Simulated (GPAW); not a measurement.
# Near-edge structure at the B K edge of B on a As site (antisite) in BAs, part 2 of 3

Aim: near-edge spectra at the defect, next to it and farther off in B on a As site (antisite) in BAs.

GPAW 26.7.0; X-ray absorption from dipole matrix elements to empty bands, plane-wave PAW PBE.

So far. Step 3 (The field without a hole): The mesh shows no gap, so the system is treated as a metal and the core electron is put at the Fermi level (neutral cell).

### 5. Spectrum with XCH, B atom 1

The holes are 6.8 Å apart. In GPAW the data set carries the hole's charge, so charge=0 means a charged cell and charge=-1 a neutral one. The excited electron is kept in the cell, where it fills the lowest empty states and screens the hole. After the field has converged, empty bands are computed with the density fixed and the dipole matrix elements are summed.

The absorber has 4 B at 1.86 Å (tetrahedral; the defect atom itself).

File xas.py:

```python
import numpy as np
from ase import Atoms
from ase.parallel import parprint, paropen
from gpaw import GPAW, PW, FermiDirac, Mixer, MixerDif, setup_paths
from gpaw.test import gen
setup_paths.insert(0, '.')
gen('B', name='fch1s', xcname='PBE', corehole=(1, 0, 1), write_xml=True)
from gpaw.mpi import world
world.barrier()

atoms = Atoms('BAs7B8',
    cell=[[0, 4.777, 4.777],
     [4.777, 0, 4.777],
     [4.777, 4.777, 0]],
    scaled_positions=[[0.3749997, 0.3749997, 0.3749997],
     [0.3758533, 0.3758533, 0.8741466],
     [0.3758533, 0.8741466, 0.3758533],
     [0.8741466, 0.3758533, 0.3758533],
     [0.3758533, 0.8741467, 0.8741467],
     [0.8741467, 0.3758533, 0.8741467],
     [0.8741467, 0.8741467, 0.3758533],
     [0.875, 0.875, 0.875],
     [0.0005433, 0.0005433, 0.0005433],
     [0.0005432, 0.0005432, 0.4983705],
     [0.0005432, 0.4983705, 0.0005432],
     [0.4983705, 0.0005432, 0.0005432],
     [0.0370543, 0.4876485, 0.4876485],
     [0.4876485, 0.0370543, 0.4876485],
     [0.4876485, 0.4876485, 0.0370543],
     [0.4876483, 0.4876483, 0.4876483]],
    pbc=True)
atoms.calc = calc = GPAW(legacy_gpaw=True, mode=PW(400), xc='PBE', setups={0: 'fch1s'},
    kpts={'size': (4, 4, 4), 'gamma': True}, occupations=FermiDirac(0.1),
    charge=-1, mixer=Mixer(0.1, 5, 50), maxiter=150,
    convergence={'density': 0.0001}, txt='scf.txt')
energy = atoms.get_potential_energy() + calc.get_reference_energy()
ef = calc.get_fermi_level()
out = dict(energy=energy, fermi=ef, forces=atoms.get_forces().tolist())
parprint(f'all-electron energy {energy:.4f} eV, Fermi level {ef:.4f} eV')
ev = np.array([[calc.get_eigenvalues(k, s) for k in range(len(calc.get_ibz_k_points()))] for s in range(calc.get_number_of_spins())])
out['homo'], out['lumo'], out['counts'] = ev[ev < ef].max(), ev[ev > ef].min(), sorted(set((ev < ef).sum((0, 2)).tolist()))
out['filled'] = (ev[:, 0] < ef).sum(1).tolist()

from ase.units import Ha
from gpaw.xas import dipole_matrix_elements
nb = int(calc.get_number_of_electrons() / 2) + 104
top, nb = nb, nb + 8 + nb // 12
nscf = calc.fixed_density(kpts={'size': (5, 5, 5), 'gamma': True}, nbands=nb,
    convergence={'bands': top, 'eigenstates': 1e-5}, maxiter=60, txt='nscf.txt')
cell = atoms.cell.array
ops = [cell.T @ U.T @ np.linalg.inv(cell.T) for U in nscf.wfs.kd.symmetry.op_scc]
E = np.arange(-6, 28, 0.1)
fwhm = np.interp(E, [4, 25], [0.9, 3.5])
Y, X, zero, highest = 0, 0, 1e9, 1e9
for spin in range(nscf.get_number_of_spins()):
    wfs = nscf.wfs
    A = dipole_matrix_elements(wfs.setups[0])
    eps = np.zeros((wfs.kd.nibzkpts, nb))
    d = np.zeros((3, A.shape[1], wfs.kd.nibzkpts, nb), complex)
    for kpt in wfs.kpt_u:
        if kpt.s == spin and 0 in kpt.P_ani:
            eps[kpt.k] = kpt.eps_n * Ha
            d[:, :, kpt.k] = (kpt.weight * wfs.nspins / 2) ** 0.5 * np.inner(A, kpt.P_ani[0])
    world.sum(eps)
    world.sum(d)
    T = np.einsum('amkn,bmkn->abkn', d, d.conj()).real
    T = sum(np.einsum('ai,ijkn,bj->abkn', R, T, R) for R in ops) / len(ops)
    empty = eps > ef
    zero, highest = min(zero, eps[empty].min()), min(highest, eps[:, top - 1].min())
    lines = [(eps, T, empty)] if spin == 0 else lines + [(eps, T, empty)]
for eps, T, empty in lines:
    f = np.einsum('aakn->akn', T).reshape(3, -1)
    x = eps.ravel() - zero
    w = np.interp(x, E, fwhm) / 2.35482
    g = np.exp(-0.5 * ((E[:, None] - x) / w) ** 2) / (w * (2 * np.pi) ** 0.5)
    Y = Y + (f * empty.ravel()) @ g.T
    X = X + (f * ~empty.ravel()) @ g.T
out.update(E=E.round(2).tolist(), xas=Y.tolist(), xes=X.tolist(), zero=zero, valid=highest - zero, nk=len(eps), nb=nb)
for i in range(0, len(E), 10):
    parprint(f'{E[i]:7.2f}', *(f'{v:10.3e}' for v in Y[:, i]))
import json
with paropen('out.json', 'w') as f:
    json.dump(out, f)
```

Command:

```bash
OMP_NUM_THREADS=1 mpirun -n 4 gpaw python xas.py
```

Numbers of over 12 decimals in the logs are rounded to 6 here.

The log of the run:

```text
Input parameters:
  charge: -1
  convergence: {density: 0.0001}
  kpts: {gamma: True,
         size: (4, 4, 4)}
  maxiter: 150
  mixer: {backend: pulay,
          beta: 0.1,
          method: separate,
          nmaxold: 5,
          weight: 50}
  mode: {ecut: 400.0,
         name: pw}
  occupations: {fixmagmom: False,
                name: fermi-dirac,
                width: 0.1}
  setups: {0: fch1s}
  xc: PBE

Initialize ...

[... PAW data sets ...]

Reference energy: -436339.146968  # eV

Spin-paired calculation

[... convergence settings ...]
Symmetries present (total): 6
  [... symmetry matrices ...]

64 k-points: 4 x 4 x 4 Monkhorst-Pack grid + [1/8,1/8,1/8]
13 k-points in the irreducible part of the Brillouin zone
       k-points in crystal coordinates                weights
   0:     0.00000000    0.00000000    0.00000000          1/64
   1:     0.25000000    0.00000000   -0.25000000          6/64
   2:     0.25000000    0.00000000    0.00000000          6/64
   3:     0.25000000    0.25000000   -0.25000000          6/64
   4:     0.25000000    0.25000000    0.00000000          6/64
   5:     0.25000000    0.25000000    0.25000000          2/64
   6:     0.50000000    0.00000000    0.00000000          3/64
   7:     0.50000000    0.25000000   -0.25000000          6/64
   8:     0.50000000    0.25000000    0.00000000         12/64
   9:     0.50000000    0.25000000    0.25000000          6/64
          ...
  12:     0.50000000    0.50000000    0.50000000          1/64

Wave functions: Plane wave expansion
  Cutoff energy: 400.000 eV
  Number of coefficients (min, max): 3839, 3984
  Pulay-stress correction: 0.000000 eV/Ang^3 (de/decut=0.000000)
  Using FFTW library
  Wavefunction extrapolation:
    Improved wavefunction reuse through dual PAW basis

Occupation numbers: Fermi-Dirac:
  width: 0.1000  # eV

Eigensolver
   Davidson(niter=2)

Densities:
  Coarse grid: 32*32*32 grid
  Fine grid: 64*64*64 grid
  Total Charge: 0.000000

Density mixing:
  Method: separate
  Backend: pulay
  Linear mixing parameter: 0.1
  old densities: 5
  Width of damping distribution: 1.1
  Damping of long wavelength oscillations: 50

[... Hamiltonian set-up ...]
Number of atoms: 16
Number of atomic orbitals: 64
Number of bands in calculation: 42
Number of valence electrons: 63
Bands to converge: occupied

... initialized

Initializing position-dependent things.

Density initialized from atomic densities
Creating initial wave functions:
  42 bands from LCAO basis set

                                 As
                          As

                           As
                    As         As

                        As
                     B    As
               B
                B B

         B          B
             B

              B
       B

Atomic positions and initial magnetic moments

Positions:
   0 B      3.582747    3.582747    3.582747    ( 0.0000,  0.0000,  0.0000)
   1 As     5.971250    5.971250    3.590902    ( 0.0000,  0.0000,  0.0000)
   2 As     5.971250    3.590902    5.971250    ( 0.0000,  0.0000,  0.0000)
   3 As     3.590902    5.971250    5.971250    ( 0.0000,  0.0000,  0.0000)
   4 As     8.351598    5.971250    5.971250    ( 0.0000,  0.0000,  0.0000)
   5 As     5.971250    8.351598    5.971250    ( 0.0000,  0.0000,  0.0000)
   6 As     5.971250    5.971250    8.351598    ( 0.0000,  0.0000,  0.0000)
[...]
13 B      2.506505    4.658994    2.506505    ( 0.0000,  0.0000,  0.0000)
  14 B      2.506505    2.506505    4.658994    ( 0.0000,  0.0000,  0.0000)
  15 B      4.658992    4.658992    4.658992    ( 0.0000,  0.0000,  0.0000)

Unit cell:
           periodic     x           y           z      points  spacing
  1. axis:    yes    0.000000    4.777000    4.777000    32     0.1724
  2. axis:    yes    4.777000    0.000000    4.777000    32     0.1724
  3. axis:    yes    4.777000    4.777000    0.000000    32     0.1724

  Lengths:   6.755698   6.755698   6.755698
  Angles:   60.000000  60.000000  60.000000

Effective grid spacing dv^(1/3) = 0.1881

iter:   1  -121.369079
iter:   2  -112.879620   -1.27  -0.67
iter:   3  -106.085615   -0.70  -0.77
iter:   4  -105.852705   -1.70  -1.08
iter:   5  -105.836510   -2.05  -1.27
iter:   6  -105.901997   -1.98  -1.51
iter:   7  -105.820449   -2.19  -1.80
iter:   8  -105.806988   -4.19  -2.14
iter:   9  -105.809877c  -2.98  -2.27
iter:  10  -105.802757c  -3.26  -2.33
iter:  11  -105.801656c  -4.89  -2.71
iter:  12  -105.801414c  -4.89  -2.87
iter:  13  -105.801362c  -5.33  -3.14
iter:  14  -105.801354c  -5.88  -3.24
iter:  15  -105.801425c  -5.28  -3.30
iter:  16  -105.801357c  -5.65  -3.23
iter:  17  -105.801358c  -6.49  -3.60
iter:  18  -105.801357c  -6.65  -3.69
iter:  19  -105.801356c  -6.66  -3.81
iter:  20  -105.801357c  -7.58c -4.58c

Converged after 20 iterations.

Dipole moment: (23.238564, 23.238564, 23.238564) |e|*Ang

Energy contributions relative to reference atoms: (reference = -436339.146968)

Kinetic:       +113.469480
Potential:     -110.724941
External:        +0.000000
XC:            -108.453191
Entropy (-ST):   -0.040205
Local:           -0.072603
SIC:             +0.000000
--------------------------
Free energy:   -105.821459
Extrapolated:  -105.801357

Showing only first 2 kpts
 Kpt  Band  Eigenvalues  Occupancy
  0    29      7.43998    0.00098
  0    30      7.43998    0.00098
  0    31      7.44002    0.00098
  0    32      8.81543    0.00000

  1    29      5.35474    2.00000
  1    30      5.41782    1.99999
  1    31      6.97171    0.10049
[...]
Fermi level: 6.67778

No gap
No difference between direct/indirect transitions

Forces in eV/Ang:
  0 B    -0.00004   -0.00004   -0.00004
  1 As   -0.00002   -0.00002   -0.07192
  2 As   -0.00002   -0.07192   -0.00002
  3 As   -0.07192   -0.00002   -0.00002
  4 As    0.07193   -0.00000   -0.00000
  5 As   -0.00000    0.07193   -0.00000
  6 As   -0.00000   -0.00000    0.07193
[...]
13 B     0.64998   -0.64997    0.64998
 14 B     0.64998    0.64998   -0.64997
 15 B    -0.64991   -0.64991   -0.64991
Scalar-relativistic atomic PBE calculation for B (Boron, Z=5)
Core hole in 1s state (1s occupation: 1.0)
300 radial gridpoints.
|------------------------------------------------|
|------------------------------------------------|
[... the atom generator's iteration count ...]

Energy contributions:
-------------------------
Kinetic:      +16.923827
XC:            -2.446370
Potential:    -31.470903
-------------------------
Total:        -16.993446

state      eigenvalue         ekin         rmax
-----------------------------------------------
1s^1.0 :    -8.619813    12.014061        0.202
2s^2.0 :    -0.872538     1.686908        1.272
2p^1.0 :    -0.649578     1.535951        1.118
-----------------------------------------------
(units: Bohr and Hartree)

Generating PAW setup
Kinetic energy of the core from tauc = 12.018096
Cutoffs:
rc(s)=1.200
rc(p)=1.200
rc(d)=1.200
rc(vbar)=1.080
rc(comp)=1.200
rc(nct)=1.200

Kinetic energy of the core states: 12.014061
Charge: 1.0
Core electrons: 1.0
Valence electrons: 3.0
Pseudo-core charge: 0.035742
Shape function alpha=6.944
Pseudo-electron charge 3.043936
state    eigenvalue         norm
--------------------------------
2s(2) :    -0.872538     1.031866
*s    :     0.127462
2p(1) :    -0.649578     0.944462
*p    :     0.350422
*d    :     0.000000
--------------------------------

Diagonalizing with gridspacing h=0.050

state   all-electron     PAW
-------------------------------
2s:      -0.872538    -0.873275
2p:      -0.649578    -0.650581
*d:                   -0.077574
*f:                   -0.014711
-------------------------------
all-electron energy -436444.9483 eV, Fermi level 6.6778 eV
[...]
25.00  3.084e-04  3.084e-04  3.084e-04
  26.00  2.977e-04  2.977e-04  2.977e-04
  27.00  2.666e-04  2.666e-04  2.666e-04
```

It took 89 s on 4 MPI ranks of Arm Neoverse V1, shared host; peak memory 0.36 GiB; 5.9 min of CPU time.

The B K spectrum, B atom 1, excited-electron core hole (neutral cell) (energy from the lowest empty level; intensity scaled to a mean of 1 over the first 20 eV):

| E (eV) | intensity |
| --- | --- |
| -2.0 | 0.00 |
| -0.5 | 0.06 |
| 1.0 | 0.07 |
| 2.5 | 0.10 |
| 4.0 | 0.94 |
| 5.5 | 2.03 |
| 7.0 | 0.96 |
| 8.5 | 1.46 |
| 10.0 | 2.31 |
| 11.5 | 1.21 |
| 13.0 | 1.27 |
| 14.5 | 1.40 |
| 16.0 | 0.89 |
| 17.5 | 0.34 |
| 19.0 | 0.23 |
| 20.5 | 0.36 |
| 22.0 | 0.52 |
| 23.5 | 0.61 |
| 25.0 | 0.63 |

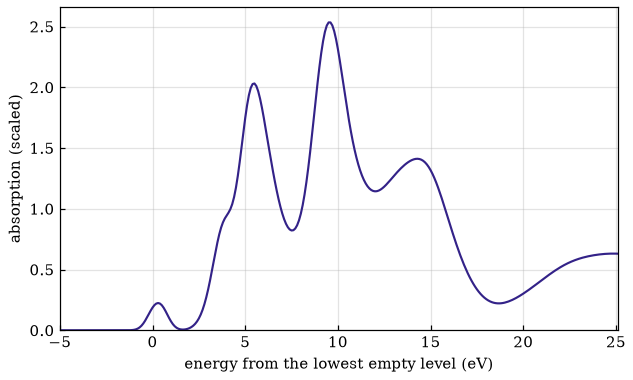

The B K edge, B atom 1, excited-electron core hole (neutral cell): main maxima at 5.5, 9.5 and 14.3 eV.

Main maxima below 24 eV (height): 0.3 eV (0.22), 5.5 eV (2.03), 9.5 eV (2.53) and 14.3 eV (1.41). A K edge sees empty p states on the absorber.

The total-energy difference is 191.79 eV. One term is added: -5.59 eV, since the hole is spin-paired here and a spin-polarised one costs that much less in the free atom (computed apart). The photon energy is then 186.20 eV. The functional leaves an error of a few eV in such absolute values.

### 6. Spectrum with XCH, B atom 14

The holes are 6.8 Å apart. The excited electron is kept in the cell, where it fills the lowest empty states and screens the hole. After the field has converged, empty bands are computed with the density fixed and the dipole matrix elements are summed.

The absorber has 1 B at 1.86 Å and 3 As at 2.14 Å (distorted tetrahedral; 1.9 Å from the defect atom).

xas.py, as its differences from that of step 5:

```diff
@@ -31,3 +31,3 @@
     pbc=True)
-atoms.calc = calc = GPAW(legacy_gpaw=True, mode=PW(400), xc='PBE', setups={0: 'fch1s'},
+atoms.calc = calc = GPAW(legacy_gpaw=True, mode=PW(400), xc='PBE', setups={13: 'fch1s'},
     kpts={'size': (4, 4, 4), 'gamma': True}, occupations=FermiDirac(0.1),
@@ -56,3 +56,3 @@
     wfs = nscf.wfs
-    A = dipole_matrix_elements(wfs.setups[0])
+    A = dipole_matrix_elements(wfs.setups[13])
     eps = np.zeros((wfs.kd.nibzkpts, nb))
@@ -60,5 +60,5 @@
     for kpt in wfs.kpt_u:
-        if kpt.s == spin and 0 in kpt.P_ani:
+        if kpt.s == spin and 13 in kpt.P_ani:
             eps[kpt.k] = kpt.eps_n * Ha
-            d[:, :, kpt.k] = (kpt.weight * wfs.nspins / 2) ** 0.5 * np.inner(A, kpt.P_ani[0])
+            d[:, :, kpt.k] = (kpt.weight * wfs.nspins / 2) ** 0.5 * np.inner(A, kpt.P_ani[13])
     world.sum(eps)
```

The log of the run:

```text
Input parameters:
  charge: -1
  convergence: {density: 0.0001}
  kpts: {gamma: True,
         size: (4, 4, 4)}
  maxiter: 150
  mixer: {backend: pulay,
          beta: 0.1,
          method: separate,
          nmaxold: 5,
          weight: 50}
  mode: {ecut: 400.0,
         name: pw}
  occupations: {fixmagmom: False,
                name: fermi-dirac,
                width: 0.1}
  setups: {13: fch1s}
  xc: PBE

[...]
*p    :     0.350422
*d    :     0.000000
--------------------------------

Diagonalizing with gridspacing h=0.050

state   all-electron     PAW
-------------------------------
2s:      -0.872538    -0.873275
2p:      -0.649578    -0.650581
*d:                   -0.077574
*f:                   -0.014711
-------------------------------
all-electron energy -436443.7144 eV, Fermi level 6.8702 eV
[...]
26.00  2.684e-04  2.684e-04  2.684e-04
  27.00  2.506e-04  2.507e-04  2.506e-04
[key lines of the parts left out:]
Converged after 17 iterations.
Dipole moment: (22.652322, 23.276740, 22.652322) |e|*Ang
Free energy:   -104.594889
Fermi level: 6.87024
```

Wall time 2.8 min (4 MPI ranks); peak memory 0.45 GiB; 11 min of CPU time.

The B K spectrum, B atom 14, excited-electron core hole (neutral cell) (energy from the lowest empty level; intensity scaled to a mean of 1 over the first 20 eV):

| E (eV) | intensity |
| --- | --- |
| -2.0 | 0.00 |
| -0.5 | 0.03 |
| 1.0 | 0.14 |
| 2.5 | 2.29 |
| 4.0 | 2.57 |
| 5.5 | 1.12 |
| 7.0 | 0.79 |
| 8.5 | 1.08 |
| 10.0 | 1.23 |
| 11.5 | 0.92 |
| 13.0 | 0.82 |
| 14.5 | 0.83 |
| 16.0 | 0.71 |
| 17.5 | 0.41 |
| 19.0 | 0.41 |
| 20.5 | 0.53 |
| 22.0 | 0.63 |
| 23.5 | 0.63 |

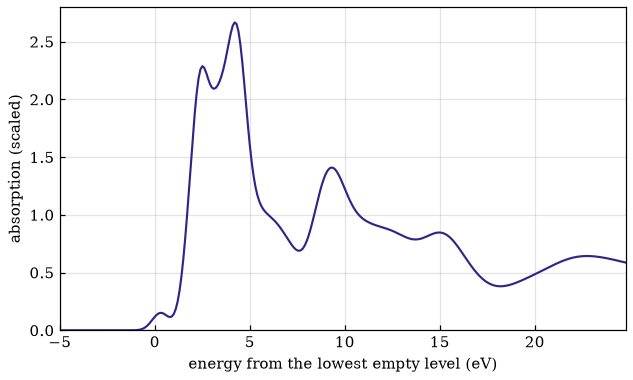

The B K edge, B atom 14, excited-electron core hole (neutral cell): main maxima at 2.5, 4.2 and 9.3 eV.

Main maxima below 24 eV (height): 2.5 eV (2.29), 4.2 eV (2.67), 9.3 eV (1.41), 15.0 eV (0.85) and 22.8 eV (0.64). 

The total-energy difference is 193.03 eV. With the free-atom term of -5.59 eV for this edge, the photon energy is 187.44 eV.

(Part 2 of 3 ends here.)

[Banner, clock and machine lines of the logs are left out without a mark of their own.]

[Logs are printed without paths, hosts, clocks, repeated set-up lines and the standing remarks that a program may print on its own settings, such as how far it seeks lower states.]

[Hosts, paths, dates, database ids (printed as entryN), source tags and the programs' standing remarks are cut or masked in the printed files.]

[Lists of maxima count a maximum above −3 eV only where it reaches 4 % of the highest in the window and stands out from its surroundings by 2 % of it (1.5 % where it reaches 55 %); shoulders and weaker maxima are passed over, and of the rest the first, up to two pre-edge ones and the few strongest are named.]
